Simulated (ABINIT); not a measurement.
# A GW chain in ABINIT: Mg2Si (Fm-3m), part 3 of 3

Wanted: ground state, empty states, screening and self-energy for Mg2Si (Fm-3m).

ABINIT 10.8.3; PBEsol and many-body steps on it, plane waves. Known limits of the many-body steps: not at the basis limit; mesh may overstate the screening; coarse k mesh.

So far. Step 4 (Empty states on the mesh, 4×4×4 mesh, 211 bands): On this mesh the gap is 0.120 eV. Step 5 (Screening, 4×4×4 mesh, 203 bands, screening to 225.9 eV): Local fields lower ε∞ by 12 %.

### 6. Self-energy, 4×4×4 mesh, 203 bands, screening to 225.9 eV

The self-energy is evaluated for the states that the input lists, and the levels follow from it, in one-shot runs by the linearised quasiparticle equation.

This step: G0W0 on PBEsol, plane waves, norm-conserving pseudopotentials.

run.abi reads:

```
acell 3*1.0 Angstrom
rprim 
  -0.000000000000 3.175000000000 3.175000000000
  3.175000000000 -0.000000000000 3.175000000000
  3.175000000000 3.175000000000 -0.000000000000
ntypat 2
znucl 12 14
natom 3
typat 1 1 2
xred 
  0.250000000000 0.250000000000 0.250000000000
  0.750000000000 0.750000000000 0.750000000000
  0.000000000000 0.000000000000 0.000000000000
pp_dirpath "pseudos"
pseudos "Mg.upf, Si.upf"
ecut 38
ngkpt 4 4 4
nshiftk 1
shiftk 0 0 0
kptopt 1
chksymbreak 0
istwfk *1
occopt 1
irdwfk 1
optdriver 4
nband 203
gwcalctyp 0
ecutsigx 38
symsigma 1
nkptgw 3
kptgw 
  0.0000000000 0.0000000000 0.0000000000
  0.5000000000 0.5000000000 0.0000000000
  0.5000000000 0.0000000000 0.0000000000
bdgw 
  10 16
  11 14
  11 15
ecuteps 8.3
irdscr 1
ppmodel 1
indata_prefix "in"
outdata_prefix "out"
tmpdata_prefix "tmp"
```

Launch:

```console
$ OMP_NUM_THREADS=1 mpirun -n 4 abinit run.abi > log
```

Numbers of over 12 decimals in the logs are rounded to 6 here.

The log of the run:

```text
.Version 10.8.3 of ABINIT. v10.8.2 released Aug 2026.

 Symmetries : space group Fm -3 m (#225); Bravais cF (face-center cubic)
[... echo of the input left out ...]
== DATASET  1 ==================================================================
-   mpi_nproc: 4, omp_nthreads: 1 (-1 if OMP is not activated)

--- !DatasetInfo
iteration_state: {dtset: 1, }
dimensions: {natom: 3, nkpt: 8, mband: 203, nsppol: 1, nspinor: 1, nspden: 1, mpw: 4909, }
cutoff_energies: {ecut:  38.0, pawecutdg:  -1.0, }
electrons: {nelect:   2.40000000E+01, charge:   0.00000000E+00, occopt:   1.00000000E+00, tsmear:   1.00000000E-02, }

 SIGMA: Calculation of the GW corrections

 Based on a program developped by R.W. Godby, V. Olevano, G. Onida, and L. Reining.
 Incorporated in ABINIT by V. Olevano, G.-M. Rignanese, and M. Torrent.
.Using double precision arithmetic ; gwpc =  8

[... cell and pseudopotentials left out ...]
--------------------------------------------------------------------------------

 ==== K-mesh for the wavefunctions ====
 Number of points in the irreducible wedge :     8
[... list of points left out ...]
 Together with 48 symmetry operations and time-reversal symmetry
 yields    64 points in the full Brillouin Zone.

 ==== Q-mesh for screening function ====
 Number of points in the irreducible wedge :     8
[... list of points left out ...]
 Together with 48 symmetry operations and time-reversal symmetry
 yields    64 points in the full Brillouin Zone.

 vcoul_init : cutoff-mode = AUXILIARY_FUNCTION
 q-points for optical limit:   1
     1)      0.000010    0.000020    0.000030
 setmesh: FFT mesh size selected  =    48x   48x   48
          total number of points  =       110592

 Number of electrons calculated from density =   24.0000; Expected =   24.0000
 average of density, n =  0.055559
 r_s =    1.6257
 omega_plasma =   22.7370 [eV]

 === KS Band Gaps ===
  >>>> For spin  1
   Minimum direct gap =   1.7933 [eV], located at k-point      :   0.0000  0.0000  0.0000
   Fundamental gap    =   0.1201 [eV], Top of valence bands at :   0.0000  0.0000  0.0000
                                       Bottom of conduction at :   0.5000  0.5000  0.0000
 SIGMA fundamental parameters:
 PLASMON POLE MODEL  1
 number of plane-waves for SigmaX                 4909
 number of plane-waves for SigmaC and W            531
 number of plane-waves for wavefunctions          4909
 number of bands                                   203
 number of independent spin polarizations            1
 number of spinorial components                      1
 number of k-points in IBZ                           8
 number of q-points in IBZ                           8
 number of symmetry operations                      48
 number of k-points in BZ                           64
 number of q-points in BZ                           64
 number of frequencies for dSigma/dE                 9
 frequency step for dSigma/dE [eV]                0.25
 number of omega for Sigma on real axis              0
 max omega for Sigma on real axis  [eV]           0.00
 zcut for avoiding poles [eV]                     0.10

 EPSILON^-1 parameters (SCR file):
 dimension of the eps^-1 matrix on file            531
 dimension of the eps^-1 matrix used               531
 number of plane-waves for wavefunctions          4909
 number of bands                                   203
 number of q-points in IBZ                           8
 number of frequencies                               2
 number of real frequencies                          1
 number of imag frequencies                          1

 matrix elements of self-energy operator (all in [eV])

 Perturbative Calculation

--- !SelfEnergy_ee
iteration_state: {dtset: 1, }
kpoint     : [   0.000,    0.000,    0.000, ]
spin       : 1
KS_gap     :    1.793
QP_gap     :    2.328
Delta_QP_KS:    0.535
data: !SigmaeeData |
     Band     E0 <VxcDFT>   SigX SigC(E0)      Z dSigC/dE  Sig(E)    E-E0       E
       10   4.163 -10.028 -11.342   0.488   0.753  -0.327 -10.651  -0.623   3.541
       11   4.163 -10.028 -11.342   0.488   0.753  -0.327 -10.651  -0.623   3.541
       12   4.163 -10.028 -11.342   0.488   0.753  -0.327 -10.651  -0.623   3.541
       13   5.957  -9.274  -5.137  -4.251   0.765  -0.307  -9.361  -0.088   5.869
       14   6.698  -9.568  -5.412  -3.992   0.762  -0.312  -9.443   0.125   6.822
       15   6.698  -9.568  -5.412  -3.992   0.762  -0.312  -9.443   0.125   6.822
       16   6.698  -9.568  -5.412  -3.992   0.762  -0.312  -9.443   0.125   6.822

--- !SelfEnergy_ee
iteration_state: {dtset: 1, }
kpoint     : [   0.500,    0.500,    0.000, ]
spin       : 1
KS_gap     :    2.080
QP_gap     :    2.584
Delta_QP_KS:    0.503
data: !SigmaeeData |
     Band     E0 <VxcDFT>   SigX SigC(E0)      Z dSigC/dE  Sig(E)    E-E0       E
       11   2.203  -9.776 -11.893   1.337   0.743  -0.347 -10.355  -0.580   1.624
       12   2.203  -9.776 -11.893   1.337   0.743  -0.347 -10.355  -0.580   1.624
       13   4.284  -7.850  -4.413  -3.536   0.776  -0.288  -7.927  -0.076   4.207
       14   4.549  -9.502  -5.928  -3.518   0.769  -0.300  -9.459   0.043   4.592

--- !SelfEnergy_ee
iteration_state: {dtset: 1, }
kpoint     : [   0.500,    0.000,    0.000, ]
spin       : 1
KS_gap     :    1.931
QP_gap     :    2.532
Delta_QP_KS:    0.601
data: !SigmaeeData |
     Band     E0 <VxcDFT>   SigX SigC(E0)      Z dSigC/dE  Sig(E)    E-E0       E
       11   3.458 -10.058 -11.642   0.793   0.750  -0.333 -10.651  -0.594   2.864
       12   3.458 -10.058 -11.642   0.793   0.750  -0.333 -10.651  -0.594   2.864
       13   5.389  -9.734  -5.834  -3.890   0.765  -0.307  -9.726   0.007   5.396
       14   6.678  -8.876  -4.711  -4.076   0.765  -0.307  -8.807   0.068   6.746
       15   6.678  -8.876  -4.711  -4.076   0.765  -0.307  -8.807   0.068   6.746

== END DATASET(S) ==============================================================
================================================================================

 -outvars: echo values of variables after computation  --------
           etotal      0.0000000000E+00
            nband         203
             nkpt           8
          spgroup         225
 [... the other variables as echoed above ...]

 Calculation completed.
```

The job ended after 97 s (4 MPI ranks of Arm Neoverse V2, shared host; peak memory 2.3 GiB; 6.4 min of CPU time).

This step gave:

```
G0W0 gap on the points computed              : 0.6660 eV
starting gap on the mesh                     : 0.1201 eV
k of the valence top                         : 0, 0, 0
k of the conduction bottom                   : 0.5, 0.5, 0
Z at the valence top                         : 0.753
Z at the conduction bottom                   : 0.776
least direct G0W0 gap on the computed points : 2.328 eV
```

The gap on the mesh goes from 0.12 eV to 0.67 eV, a correction of +0.55 eV.

Limits: finite bands, cutoff and mesh; coarse k mesh. v1 is the top filled band, c1 the lowest empty one. The levels before and after the correction (eV, zero at the valence-band top of each column):

```
           conduction bottom  valence top
Kohn-Sham               0.12         0.00
     G0W0               0.67         0.00
```

```
                       level  energy (eV)
Kohn-Sham            Γ v3-v1        0.000
Kohn-Sham               Γ c1        1.793
Kohn-Sham            Γ c2-c4        2.534
Kohn-Sham  (0.5 0.5 0) v2-v1       -1.960
Kohn-Sham     (0.5 0.5 0) c1        0.120
Kohn-Sham     (0.5 0.5 0) c2        0.385
     G0W0            Γ v3-v1        0.000
     G0W0               Γ c1        2.328
     G0W0            Γ c2-c4        3.281
     G0W0  (0.5 0.5 0) v2-v1       -1.917
     G0W0     (0.5 0.5 0) c1        0.666
     G0W0     (0.5 0.5 0) c2        1.051
```

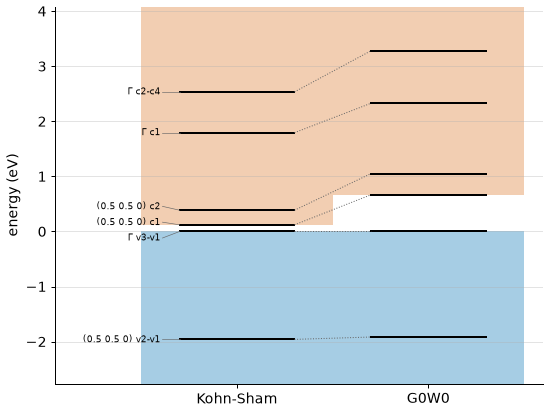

Levels before and after the correction. Shaded: valence and conduction bands.

### 7. Where the time went

Times are wall times on 4 MPI ranks of Arm Neoverse V2, shared host, good to a factor of about two.

```
                          step     time  share  memory (GiB)
                  ground state    9.3 s    3 %          0.38
bands along the symmetry lines     14 s    4 %          0.35
      empty states on the mesh  2.2 min   35 %           5.3
                     screening    2 min   32 %             2
                   self-energy     97 s   26 %           2.3
```

### 8. Summary of results

| Item | Value |
| --- | --- |
| PBEsol gap | 0.12 eV, indirect |
| G0W0 gap on the mesh | 0.67 eV |
| GW settings | 4×4×4 mesh, 203 bands, screening to 225.9 eV, Godby-Needs plasmon pole |
| known limits | not at the basis limit; mesh may overstate the screening; coarse k mesh |

In words: G0W0 moves the gap on the mesh from 0.12 eV to 0.67 eV (+0.55 eV), with Z of 0.75 and 0.78 at the edges. Local fields lower the RPA ε∞ on this mesh from 33.02 to 29.00. Only 3 of the mesh's irreducible points were corrected, so a valley elsewhere could overtake. Bands and cutoff are finite, so the gap is not at the basis limit. The miss can reach some tenths of an eV and take either sign; the mesh is an error of its own. In the G0W0 run levels were corrected at 3 k points alone, so a gap called «on the mesh» is the least over those, and an edge elsewhere would be missed. The 4×4×4 mesh is coarse for this cell, which bears on the long-range parts of exchange and screening. The RPA ε∞ on this mesh reaches over 25; with a narrow direct gap a coarse mesh can overstate it, and the correction is then too small.

[Paths, hosts, dates, memory and timing lines, banners, echoed tables and standing remarks are left out of the program output.]

[Logs are printed without paths, hosts, clocks, repeated set-up lines and the standing remarks that a program may print on its own settings, such as how far it seeks lower states.]

[Runs of the session that timed out or met a known fault of the program may be left out.]

[Hosts, paths, dates, database ids (printed as entryN), source tags and the programs' standing remarks are cut or masked in the printed files.]

[G0W0 gaps are taken among the corrected bands and points alone; a level outside them can change the order at an edge.]

[Where the unnamed code stands beside ABINIT at settings called matched, ABINIT's density can come from a denser mesh and the files from another edition; pairs whose starting gaps differed by over 0.03 eV were left out, so agreement reads better than it is.]
